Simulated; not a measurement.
# Infrared lines of CdSe

Cadmoselite (CdSe, space group P6₃mc, No. 186), a = 4.321 Å and c = 7.064 Å. Zone-centre modes computed with PBE+D3(BJ) by linear response (a plane-wave cutoff of 420 eV and 9 × 9 × 4 k-points), at the computed lattice constants. Each line is drawn with a width of 12 cm⁻¹, chosen for the plot; the lines are those of transverse modes, and the longitudinal ones of polar modes lie higher.

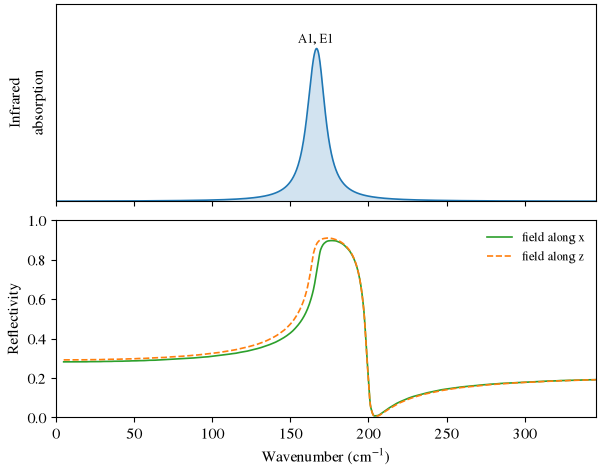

The primitive cell has four atoms, so there are 9 optical modes at the zone centre; they fall on six frequencies. The strongest infrared line is the E1 one at 167.9 cm⁻¹. With the field along x more than 80 % of the light is reflected from about 170 to 190 cm⁻¹: the reststrahlen band. The reflectivity treats each mode as an oscillator whose damping is assumed to be 2 % of its frequency.

Measured cost: 2.9 min on 8 threads of Arm Neoverse N1, shared host (DFPT phonons, PBE+D3(BJ), CdSe, 4 atoms, k-mesh 9×9×4, cutoff 420 eV).
